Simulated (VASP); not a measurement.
# CrB₂: crystal structure

CrB₂ in the hexagonal space group P6/mmm; a = 3.011 Å and c = 3.013 Å. The picture shows the structure after relaxing cell and atoms with r²SCAN in VASP.

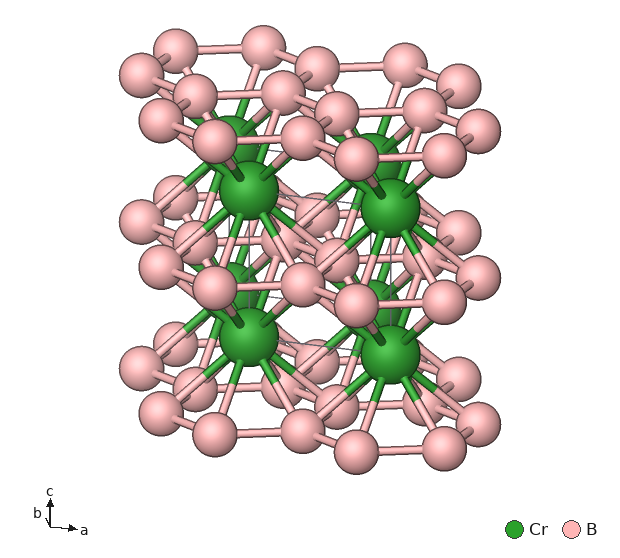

Atoms beyond the cell are drawn where they complete the neighbours of those inside.

## Exercises

1. How many B atoms surround each Cr, and how far away?
2. And seen from B: to which atoms is it bound?

## Answers

1. Twelve B, 2.30 Å away.
2. To three B and six Cr.

Cost of the run (VASP, cell relaxation, r2SCAN, spin-polarised, CrB2, 6 atoms, k-mesh 10×10×5, cutoff 520 eV): 7.3 min of wall time on 8 MPI ranks of AMD EPYC 7R43 (Zen 3), shared host.
